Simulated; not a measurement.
# Charge state +1 of B_K in K4BeP2 (R-3m)

One charge state (+1) of a substitutional impurity in K4BeP2 (R-3m), run in a cell of 56 host atoms with 1 K taken out and 1 B put in.

Program: an electronic-structure code. Level of theory: plane-wave PAW DFT, PBEsol; relaxation and single points of a defect supercell at fixed charge in a uniform background. Results are calculated unless marked as measured.

## Step 1: Set-up

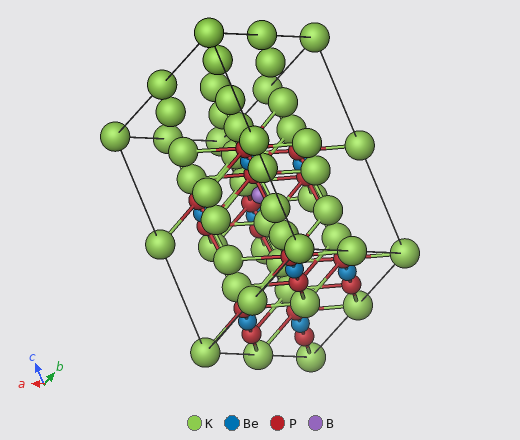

Start, viewed slightly off an axis; potassium green, beryllium blue, phosphorus red, boron purple. Bonds to atoms that aren't drawn are left out. Some periodic images of atoms are drawn too.

The cell holds 56 atoms: 31 K, 8 Be, 16 P and 1 B. Its edges and angles: a = 17.836 Å, b = 17.836 Å, c = 17.836 Å, α = 36.0°, β = 36.0°, γ = 36.0°. It derives from K4BeP2 (space group R-3m). Nearest the centre at fractional (0.396, 0.396, 0.896): B10 at 0.00 Å, P13 at 3.23 Å, P56 at 3.37 Å, P21 at 3.37 Å, P35 at 3.37 Å, K37 at 3.77 Å, K23 at 3.77 Å, K2 at 3.77 Å. The cell carries charge +1.

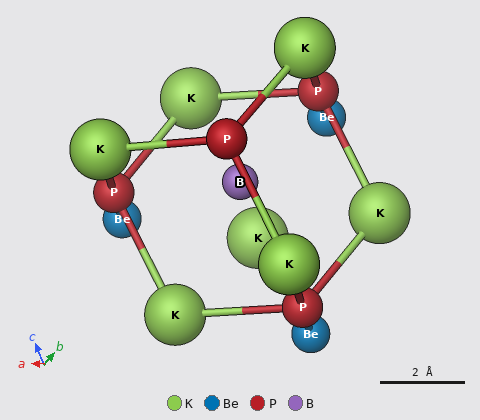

The atoms within 5 Å of the centre. Bonds to atoms that aren't drawn are left out.

The host's dielectric constants go in as inputs: (4.12, 4.12, 5.00) for the electrons alone, (7.22, 7.22, 11.03) with the ions, computed on the host (DFPT, PBEsol).

The cell's shortest repeat is 11.0 Å.

Spin is on, and the cell's moment is fixed at 1 μB.

## Step 2: Relaxing the atoms, PBEsol

Each atom starts 0.05 Å or so off its site in a random direction: a symmetric start keeps its symmetry, and would miss off-centre moves and Jahn–Teller distortions. Forces are taken at one point at (¼, ¼, ¼). The cell holds 1 electron fewer than the neutral one, with a uniform background that keeps it neutral on the whole. The electron count is odd, so at least one spin is unpaired; this run locks the moment at 1 μB.

A first try with fixed occupations did not converge (80 cycles in all, 60 s). This run has a Fermi–Dirac width of 0.01 eV.

Input file qp1_M1.relax_smeared/input.yaml:

```yaml
crystal:
  lattice:
    - [5.50872574, 3.18046432, 16.66265016]
    - [-5.50872574, 3.18046432, 16.66265016]
    - [0.0, -6.36092854, 16.66265018]
  atoms:
    - { symbol: K, position: [0.31143046, 0.31143046, 0.31143046] }
    - { symbol: K, position: [0.18856954, 0.18856954, 0.18856954] }
    - { symbol: K, position: [0.39567704, 0.39567704, 0.39567704] }
    - { symbol: K, position: [0.10432296, 0.10432296, 0.10432296] }
    - { symbol: Be, position: [0.0, 0.0, 0.0] }
    - { symbol: P, position: [0.46022321, 0.46022321, 0.46022321] }
    - { symbol: P, position: [0.03977679, 0.03977679, 0.03977679] }
    - { symbol: K, position: [0.31143046, 0.31143046, 0.81143046] }
    - { symbol: K, position: [0.18856954, 0.18856954, 0.68856954] }
    - { symbol: B, position: [0.39567704, 0.39567704, 0.89567704] }
    - { symbol: K, position: [0.10432296, 0.10432296, 0.60432296] }
    - { symbol: Be, position: [0.0, 0.0, 0.5] }
    - { symbol: P, position: [0.46022321, 0.46022321, 0.96022321] }
    - { symbol: P, position: [0.03977679, 0.03977679, 0.53977679] }
    - { symbol: K, position: [0.31143046, 0.81143046, 0.31143046] }
    - { symbol: K, position: [0.18856954, 0.68856954, 0.18856954] }
    - { symbol: K, position: [0.39567704, 0.89567704, 0.39567704] }
    - { symbol: K, position: [0.10432296, 0.60432296, 0.10432296] }
    - { symbol: Be, position: [0.0, 0.5, 0.0] }
    - { symbol: P, position: [0.46022321, 0.96022321, 0.46022321] }
    - { symbol: P, position: [0.03977679, 0.53977679, 0.03977679] }
    - { symbol: K, position: [0.31143046, 0.81143046, 0.81143046] }
    - { symbol: K, position: [0.18856954, 0.68856954, 0.68856954] }
    - { symbol: K, position: [0.39567704, 0.89567704, 0.89567704] }
    - { symbol: K, position: [0.10432296, 0.60432296, 0.60432296] }
    - { symbol: Be, position: [0.0, 0.5, 0.5] }
    - { symbol: P, position: [0.46022321, 0.96022321, 0.96022321] }
    - { symbol: P, position: [0.03977679, 0.53977679, 0.53977679] }
    - { symbol: K, position: [0.81143046, 0.31143046, 0.31143046] }
    - { symbol: K, position: [0.68856954, 0.18856954, 0.18856954] }
    - { symbol: K, position: [0.89567704, 0.39567704, 0.39567704] }
    - { symbol: K, position: [0.60432296, 0.10432296, 0.10432296] }
    - { symbol: Be, position: [0.5, 0.0, 0.0] }
    - { symbol: P, position: [0.96022321, 0.46022321, 0.46022321] }
    - { symbol: P, position: [0.53977679, 0.03977679, 0.03977679] }
    - { symbol: K, position: [0.81143046, 0.31143046, 0.81143046] }
    - { symbol: K, position: [0.68856954, 0.18856954, 0.68856954] }
    - { symbol: K, position: [0.89567704, 0.39567704, 0.89567704] }
    - { symbol: K, position: [0.60432296, 0.10432296, 0.60432296] }
    - { symbol: Be, position: [0.5, 0.0, 0.5] }
    - { symbol: P, position: [0.96022321, 0.46022321, 0.96022321] }
    - { symbol: P, position: [0.53977679, 0.03977679, 0.53977679] }
    - { symbol: K, position: [0.81143046, 0.81143046, 0.31143046] }
    - { symbol: K, position: [0.68856954, 0.68856954, 0.18856954] }
    - { symbol: K, position: [0.89567704, 0.89567704, 0.39567704] }
    - { symbol: K, position: [0.60432296, 0.60432296, 0.10432296] }
    - { symbol: Be, position: [0.5, 0.5, 0.0] }
    - { symbol: P, position: [0.96022321, 0.96022321, 0.46022321] }
    - { symbol: P, position: [0.53977679, 0.53977679, 0.03977679] }
    - { symbol: K, position: [0.81143046, 0.81143046, 0.81143046] }
    - { symbol: K, position: [0.68856954, 0.68856954, 0.68856954] }
    - { symbol: K, position: [0.89567704, 0.89567704, 0.89567704] }
    - { symbol: K, position: [0.60432296, 0.60432296, 0.60432296] }
    - { symbol: Be, position: [0.5, 0.5, 0.5] }
    - { symbol: P, position: [0.96022321, 0.96022321, 0.96022321] }
    - { symbol: P, position: [0.53977679, 0.53977679, 0.53977679] }
  host:
    repeats: [2, 2, 2]
    atoms:
      - { symbol: K, position: [0.62286091, 0.62286091, 0.62286091] }
      - { symbol: K, position: [0.37713909, 0.37713909, 0.37713909] }
      - { symbol: K, position: [0.79135407, 0.79135407, 0.79135407] }
      - { symbol: K, position: [0.20864593, 0.20864593, 0.20864593] }
      - { symbol: Be, position: [0.0, 0.0, 0.0] }
      - { symbol: P, position: [0.92044641, 0.92044641, 0.92044641] }
      - { symbol: P, position: [0.07955359, 0.07955359, 0.07955359] }
total_charge: 1
basis:
  ecutwfc: 420
  xc_grid: 2
hamiltonian:
  xc: pbesol
kpoints:
  mp_grid: { grid: [1, 1, 1], shift: [0.25, 0.25, 0.25] }
magnetization:
  spin_polarized: true
  initial_magnetization: 1
  spin_locking: { lock_magnetization: hard }
scf:
  occupations: { method: fermi_dirac, width: 0.01 }
  max_iter: 80
output:
  forces: true
  charged_corrections:
    epsilon: [4.12, 4.12, 5.0]
    static_epsilon: [7.22, 7.22, 11.03]
    defect_position: [0.395682, 0.395682, 0.895682]
relax:
  f_tol: 0.01
  max_steps: 80
  random_displacement: { amplitude: 0.05, seed: 3005 }
checkpoint:
  write: "../qp1_M1.relax_smeared.run"
  compress: false
  write_wavefunctions: true
  write_every: 100000
```

Run with:

```
$ dft run input.yaml --threads 4 --pin off --max-ram 6594MiB --backend cpu --events-out ev --progress --plain --runs-dir out
```

Numbers of over 12 decimals in the logs are rounded to 6 here.

Output:

```text
[... repeated set-up lines and file paths are left out, and long positions are rounded to six places ...]
basis.fft_grid_basis auto: the FFT boxes are laid along the combinations [[1, 0, -1], [0, 1, -1], [0, 0, 1]] of the cell's own vectors, 11.017, 11.017 and 17.836 Å long. The dense box has 75×75×120 points. [...]
Engine: dft, x86_64-unknown-linux-gnu
Pseudopotentials: kind: paw
Pseudopotential: K, paw, valence charge 9, recommended cutoff 420 eV (normal), K.paw
Pseudopotential: Be, paw, valence charge 2, recommended cutoff 420 eV (normal), Be.paw
Pseudopotential: P, paw, valence charge 5, recommended cutoff 420 eV (normal), P.paw
Pseudopotential: B, paw, valence charge 3, recommended cutoff 420 eV (normal), B.paw
Functional definition: PBEsol
  exchange = pbesol_x
  correlation = pbesol_c
Crystal: 56 atoms, lattice volume = 1751.608 Å³
Basis set: ecut = 420 eV, 34279 PW (Γ), FFT grids on a1−a3, a2−a3, a3, exchange–correlation on 150×150×240 points (8 copies of the dense FFT grid, shifted against one another)
Bands: 245, of which v1, the nominal top of the filled ones, is band 189 counted from 1 (188 counted from 0)
Symmetry: 1 space group operations
k-points: 1
Non-local potential: K, projectors of the file, l = 0: 3, l = 1: 2, l = 2: 2
Non-local potential: Be, projectors of the file, l = 0: 2, l = 1: 2, l = 2: 1
Non-local potential: P, projectors of the file, l = 0: 2, l = 1: 2, l = 2: 2
Non-local potential: B, projectors of the file, l = 0: 2, l = 1: 2, l = 2: 1
PAW form: soft (Blöchl's): semilocal exchange-correlation on the pseudo side does not see the compensation charge
PAW frozen core: K, regenerated for the run's functional, and the local potential with it (the file was generated under x = pbe(κ = 0.804, μ = 0.219515), c = pbe(β = 0.066725))
PAW frozen core: Be, regenerated for the run's functional, and the local potential with it (the file was generated under x = pbe(κ = 0.804, μ = 0.219515), c = pbe(β = 0.066725))
PAW frozen core: P, regenerated for the run's functional, and the local potential with it (the file was generated under x = pbe(κ = 0.804, μ = 0.219515), c = pbe(β = 0.066725))
PAW frozen core: B, regenerated for the run's functional, and the local potential with it (the file was generated under x = pbe(κ = 0.804, μ = 0.219515), c = pbe(β = 0.066725))
PAW one-centre angular grid: K, 110 points (default); XC on 64 Gauss nodes
PAW one-centre angular grid: Be, 110 points (default); XC on 64 Gauss nodes
PAW one-centre angular grid: P, 110 points (default); XC on 64 Gauss nodes
PAW one-centre angular grid: B, 110 points (default); XC on 64 Gauss nodes
Initial density: superposition of atomic densities (chi_scale 0.1, normalization cell, long waves kept (reshape's long-wave potential 0.29 eV rms))
Starting moments: Σ|m| = 1 μB on 56 of 56 sites
Initial wavefunctions: pseudopotential atomic-orbital guess
Functional: x = pbesol(κ = 0.804, μ = 0.123457), c = pbesol(β = 0.046)
SCF iter   1: F=—  HF=-59738.495513 eV  |F-HF|=—  |Δ(HF+E_count)|=         —  Δρ=1.35e-2 (↑1.24e-2 ↓1.35e-2)  dr2=4.42e1  dr2_m=4.95e-2  M=1.000 μB ∫|m|=1.032 μB  β_m=0.30  ethr=3.10e-3  ⟨swp⟩=9.0  Hψ=2336  notcnv=0  defer=69
preconditioner: auto → Resta (q_TF=auto, 2.112 Å⁻¹)  ε∞=2.5  [insulator: Δε(μ)=0.120 eV  Ē_g=12.902 eV  σ=0.010 eV  W_gap=1.00  n_scr=268 (ndim 8)  ℏωp=15.7 eV  f_vac=0.000  D(μ)=0.48/eV (n_scr^D=0)  ε∞_Penn≈2.5]
spin=Collinear: Resta preconditioning applied to the charge; magnetization (m = ρ↑ − ρ↓) channel mixes plain (no charge-response kernel on spin).
SCF iter   2: F=—  HF=-59730.919744 eV  |F-HF|=—  |Δ(HF+E_count)|=    7.58e0  Δρ=8.01e-3 (↑7.69e-3 ↓8.01e-3)  dr2=1.01e1  dr2_m=1.90e-2  M=1.000 μB ∫|m|=1.034 μB  β_m=0.40  ethr=3.10e-3  ⟨swp⟩=4.0  Hψ=696  notcnv=0  defer=100
SCF iter   3: F=—  HF=-59729.619084 eV  |F-HF|=—  |Δ(HF+E_count)|=    1.30e0  Δρ=4.83e-3 (↑4.61e-3 ↓4.83e-3)  dr2=5.43e0  dr2_m=7.60e-3  M=1.000 μB ∫|m|=1.068 μB  β_m=0.69  ethr=2.68e-3  ⟨swp⟩=4.0  Hψ=682  notcnv=0  defer=103
SCF iter   4: F=—  HF=-59729.352635 eV  |F-HF|=—  |Δ(HF+E_count)|=   2.66e-1  Δρ=3.63e-3 (↑2.98e-3 ↓3.63e-3)  dr2=2.75e0  dr2_m=1.83e-2  M=1.000 μB ∫|m|=1.116 μB  β_m=0.68  ethr=1.44e-3  ⟨swp⟩=4.0  Hψ=684  notcnv=0  defer=104
SCF iter   5: F=—  HF=-59729.154306 eV  |F-HF|=—  |Δ(HF+E_count)|=   1.98e-1  Δρ=1.97e-3 (↑1.52e-3 ↓1.97e-3)  dr2=8.45e-1  dr2_m=8.07e-3  M=1.000 μB ∫|m|=1.131 μB  β_m=0.84  ethr=7.28e-4  ⟨swp⟩=2.5  Hψ=573  notcnv=0  defer=104
SCF iter   6: F=—  HF=-59729.130033 eV  |F-HF|=—  |Δ(HF+E_count)|=   2.43e-2  Δρ=1.60e-3 (↑5.07e-4 ↓1.60e-3)  dr2=4.47e-1  dr2_m=9.34e-3  M=1.000 μB ∫|m|=1.159 μB  β_m=0.87  ethr=2.24e-4  ⟨swp⟩=4.0  Hψ=508  notcnv=0  defer=104
SCF iter   7: F=—  HF=-59729.132166 eV  |F-HF|=—  |Δ(HF+E_count)|=   2.13e-3  Δρ=9.28e-4 (↑3.41e-4 ↓9.28e-4)  dr2=1.59e-1  dr2_m=3.21e-3  M=1.000 μB ∫|m|=1.156 μB  β_m=0.89  ethr=1.18e-4  ⟨swp⟩=2.0  Hψ=578  notcnv=0  defer=104
SCF iter   8: F=—  HF=-59729.159008 eV  |F-HF|=—  |Δ(HF+E_count)|=   2.68e-2  Δρ=1.42e-3 (↑4.21e-4 ↓1.42e-3)  dr2=3.26e-1  dr2_m=5.57e-3  M=1.000 μB ∫|m|=1.166 μB  β_m=0.64  ethr=4.23e-5  ⟨swp⟩=3.0  Hψ=514  notcnv=0  defer=104
[...]
relax step  25: F+E_penalty+E_count = -59732.19085868 eV  Δ(F+E_penalty+E_count) = -1.563e-2 eV  max|allowed force component| = 6.833e-2 eV/Å  Δτ_max = 0.1987 Å  (14 SCF iters, dr2 threshold 3.85e-6 eV, accepted)
relax step  26: F+E_penalty+E_count = -59732.18761738 eV  Δ(F+E_penalty+E_count) = +3.241e-3 eV  max|allowed force component| = 1.150e-1 eV/Å  Δτ_max = 0.1313 Å  (16 SCF iters, dr2 threshold 2.45e-6 eV, rejected (line search))
relax step  27: F+E_penalty+E_count = -59732.19887510 eV  Δ(F+E_penalty+E_count) = -8.016e-3 eV  max|allowed force component| = 1.971e-2 eV/Å  Δτ_max = 0.0656 Å  (22 SCF iters, accepted)
relax step  28: F+E_penalty+E_count = -59732.20018855 eV  Δ(F+E_penalty+E_count) = -1.313e-3 eV  max|allowed force component| = 9.675e-3 eV/Å  Δτ_max = 0.0417 Å  (16 SCF iters, accepted)
relax step  29: F+E_penalty+E_count = -59732.20048315 eV  Δ(F+E_penalty+E_count) = -2.946e-4 eV  max|allowed force component| = 1.096e-2 eV/Å  Δτ_max = 0.0304 Å  (17 SCF iters, accepted)
[...]
relax step  30: F+E_penalty+E_count = -59732.20059077 eV  Δ(F+E_penalty+E_count) = -1.076e-4 eV  max|allowed force component| = 6.468e-3 eV/Å  Δτ_max = 0.0041 Å  (12 SCF iters, accepted)
NSCF: frozen V_eff on 1 k-points
the band table was solved once a step of the walk had ended and its energy, with any forces and stress, was formed, with the checks that follow a solve (2339 applications of the Hamiltonian). They found nothing against the state; [...]
SCF converged after 12 iterations
Stability checked in part: among states of this total moment the steps that led to this state did not find it unstable. No probe was made; neither looks for a lower state of another moment (fixed_total_moment; see scf.lower_state_search)
Magnetization: 1.0000 μB (189.0000 up, 188.0000 down)
Absolute magnetization: 1.1335 μB (∫|ρ↑−ρ↓|, with the PAW one-centre terms)
Spin contamination: 0.0015 ħ² per cell (⟨S²⟩ above its minimum at these occupations)
Per-site moments (μB) at R_I (Å): [(0.00085269, 1.353916), (0.000564421, 1.230310), (0.00100216, 1.329173), [... 53 left out ...]
Free energy (F): -59732.200591 eV
Harris-Foulkes:  -59732.200591 eV  (|F-HF|=1.60e-10)
Internal energy: -59732.178207 eV  (E = F + TS)
E sigma→0 (E₀):  -59732.189399 eV
Entropy (-TS):   -0.022384 eV (-0.400 meV/atom)
Fermi energy:    3.426824 (↑ 3.693284, ↓ 3.426824) eV
--- Per-component energies (eV) ---
  E_band       = -3532.848206
  E_kinetic    = 9167.051947
  E_local      = -21025.759601  (includes V_loc(G=0)·N_el)
  E_nonlocal   = 1023.929684
  E_hartree    = 7284.787400
  E_xc         = -5280.375552
  E_vxc        = -6219.916445  (∫ρ·V_xc dr)
  E_paw        = -33015.727720  (= ΣΔE_a)
  E_vpaw       = -1047.728445  (= ΣTr[D̂ρ^β])
  E_aug_tail   = -0.000060  (compensation charges beyond the density's cutoff)
  E_ewald      = -17890.257244
  E_core_change = 4.172939  (= ΣΔE_core)
  E_smearing   = -0.022384  (= −TS)
  E_closure    = 0.000000  (closes the sum)
  E_deformation_potential = 9.981570  (in the stress; not in F)
  Σ components = -59732.200591   (vs F -59732.200591, Δ=0.00e0)
--- Forces (eV/Å), atoms counted from 1 ---
  atom   1  K     -0.00035268     0.00021272    -0.00028758
  atom   2  K     -0.00115029     0.00064222     0.00035392
  [... 7 atoms left out ...]
  atom  10  B     -0.00007778     0.00040528     0.00301708
  [... 2 atoms left out ...]
  atom  13  P      0.00083508    -0.00003059     0.00083986
  [... 7 atoms left out ...]
  atom  21  P      0.00353795     0.00123658    -0.00646756
  [... 1 atom left out ...]
  atom  23  K      0.00086879    -0.00120897    -0.00001677
  [... 8 atoms left out ...]
  atom  32  K     -0.00042668    -0.00027703     0.00036561
  [... 2 atoms left out ...]
  atom  35  P     -0.00050199    -0.00146744    -0.00095026
  [... 1 atom left out ...]
  atom  37  K     -0.00121570     0.00006044    -0.00052418
  [... 15 atoms left out ...]
  atom  53  K     -0.00090247    -0.00033276     0.00067010
  [... 2 atoms left out ...]
  atom  56  P     -0.00106724     0.00030237    -0.00135807
  max |Σ_I F_I| component: 6.07e-6 eV/Å
--- Charged-cell corrections in eV (Makov–Payne, q = +1.000 e, ε = [7.220, 7.220, 11.030]) ---
  F (periodic)     = -59732.200591  (uncorrected; the corrections below are reported, never added to it)
  E_corr1          = +0.200257  (monopole, q²α_M/2ε̄L, of the cell on which ε is isotropic)
  F Makov-Payne    = -59732.000333  (F + E_corr1; no measured alignment; for a localised charge, not one spread in a band: unchecked)
  no potential alignment in this run, which stands beside a crystal: run the host's input off dft write-host-input, and read the two finished runs by dft place-levels (neither reads a slab, a wire or a sheet, whose cell leaves a vacuum)
--- Band table (eV) ---
  k-point 0 ↑: bands = ["-26.9058", "-26.8943", "-26.8289", "-26.8244", [... 237 left out ...] "8.1431", "8.2262", "8.3083", "8.3255"]
  k-point 0 ↓: bands = ["-26.9053", "-26.8938", "-26.8286", "-26.8243", [... 237 left out ...] "8.1543", "8.2351", "8.3170", "8.3323"]
--- Relaxed structure (30 steps of the walk, 29 accepted, 0 SCFs on fresh bases) ---
  F+E_penalty+E_count = -59732.20059077 eV   max|allowed force component| = 6.468e-3 eV/Å
  atoms:
    - { symbol: K, position: [0.328535, 0.304705, 0.301786] }
    - { symbol: K, position: [0.214325, 0.165276, 0.185682] }
    [... 7 atoms left out ...]
    - { symbol: B, position: [0.159253, 0.469174, 0.969960] }
    [... 2 atoms left out ...]
    - { symbol: P, position: [0.482485, 0.446104, 0.946342] }
    [... 7 atoms left out ...]
    - { symbol: P, position: [-0.010222, 0.568386, 0.065383] }
    [... 1 atom left out ...]
    - { symbol: K, position: [0.214235, 0.685766, 0.666086] }
    [... 8 atoms left out ...]
    - { symbol: K, position: [0.619828, 0.091013, 0.103116] }
    [... 2 atoms left out ...]
    - { symbol: P, position: [0.557444, 0.014804, 0.043379] }
    [... 1 atom left out ...]
    - { symbol: K, position: [0.485251, 0.345500, 0.846026] }
    [... 15 atoms left out ...]
    - { symbol: K, position: [0.619918, 0.602709, 0.591297] }
    [... 2 atoms left out ...]
    - { symbol: P, position: [0.557435, 0.543062, 0.515228] }
```

Run time: 7.1 min. Hardware: 4 threads of AMD EPYC 9R45, shared host; peak memory 4.4 GiB.

Relaxation path (22 of 30):

```
step  energy less that of the first step (eV)  largest force component (eV/Å)
   1                                   0.0000                          1.6222
   2                                  -0.3927                          0.9024
   4                                  -0.6998                          0.4497
   5                                  -0.9612                          0.8682
   7                                  -1.5092                          2.4480
   8                                  -1.9515                          0.3126
   9                                  -2.0965                          0.4289
  11                                  -2.3758                          0.4669
  12                                  -2.5235                          0.6146
  13                                  -2.6713                          0.6539
  15                                  -2.8192                          0.6270
  16                                  -2.8394                          0.8305
  18                                  -2.8944                          0.0892
  19                                  -2.9133                          0.1236
  20                                  -2.9346                          0.0828
  22                                  -2.9835                          0.0900
  23                                  -3.0103                          0.1180
  24                                  -3.0382                          0.0856
  26                                  -3.0506                          0.1150
  27                                  -3.0619                          0.0197
  29                                  -3.0635                          0.0110
  30                                  -3.0636                          0.0065
```

Relaxation step 26 was tried and not accepted.

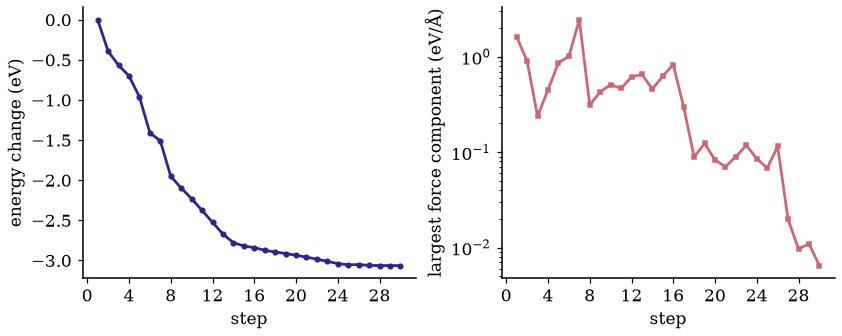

Energy and largest force along the relaxation.

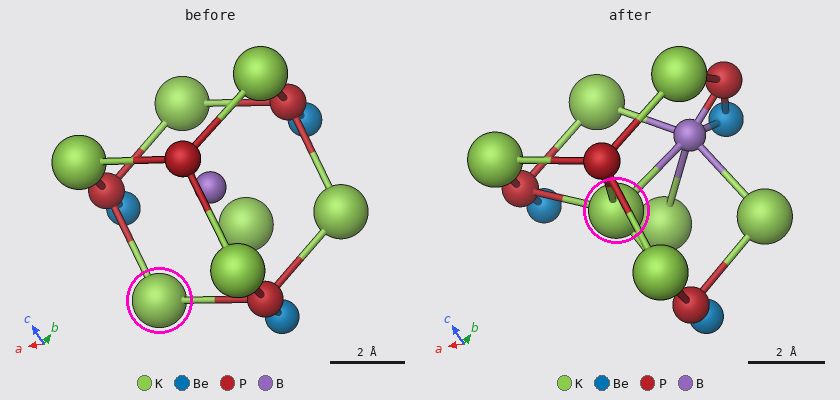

Before and after: the atoms that start within 5 Å of the centre. K37, which moves most, is ringed if it is among them. Bonds to atoms that aren't drawn are left out.

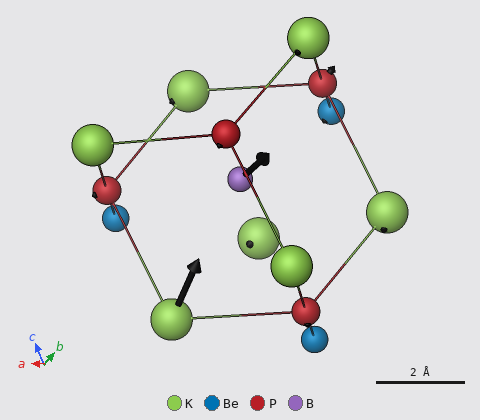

Displacements in the relaxation from the typed sites near the centre, scaled, the mean shift taken out; the longest in the cell stands for 2.95 Å. Bonds to atoms that aren't drawn are left out.

The atoms that moved most (Å, from the sites as typed, ahead of the random displacement, the mean shift of all atoms taken out):

```
atom      dx      dy      dz  length
 K37  -1.982  -1.145   1.855   2.947
 B10  -1.705  -0.987  -1.472   2.459
 P21  -0.431  -0.227   0.075   0.493
 K44  -0.082  -0.049  -0.476   0.485
 K52  -0.240   0.311  -0.046   0.395
 K31   0.147  -0.346  -0.047   0.379
  K8   0.184   0.104   0.229   0.312
 P14   0.267   0.159  -0.007   0.311
```

The largest force component ends at 0.0065 eV/Å, within the tolerance of 0.01 eV/Å. The energy fell by 3.06 eV, counted from the randomly displaced start.

Neighbours of B10 at the end:

```
atom  distance (Å)
 P21         1.748
Be19         1.936
  K2         2.983
 K23         2.984
 K37         3.145
  K8         3.325
 K18         3.725
 P41         3.796
```

Among the atoms that came to bonding distance: P21–B10 1.75 Å (from 3.37).

[end of part 1 of 2]

[Logs are printed without paths, hosts, clocks, repeated set-up lines and the standing remarks that a program may print on its own settings, such as how far it seeks lower states.]

[Hosts, paths, dates, database ids (printed as entryN), source tags and the programs' standing remarks are cut or masked in the printed files.]

[A defect's name tells the site on which it was built; relaxed atoms can leave that site.]

[For some hosts the program warned that the k-mesh of the response run may be too coarse for force constants and the static dielectric constant; such warnings are not shown here.]
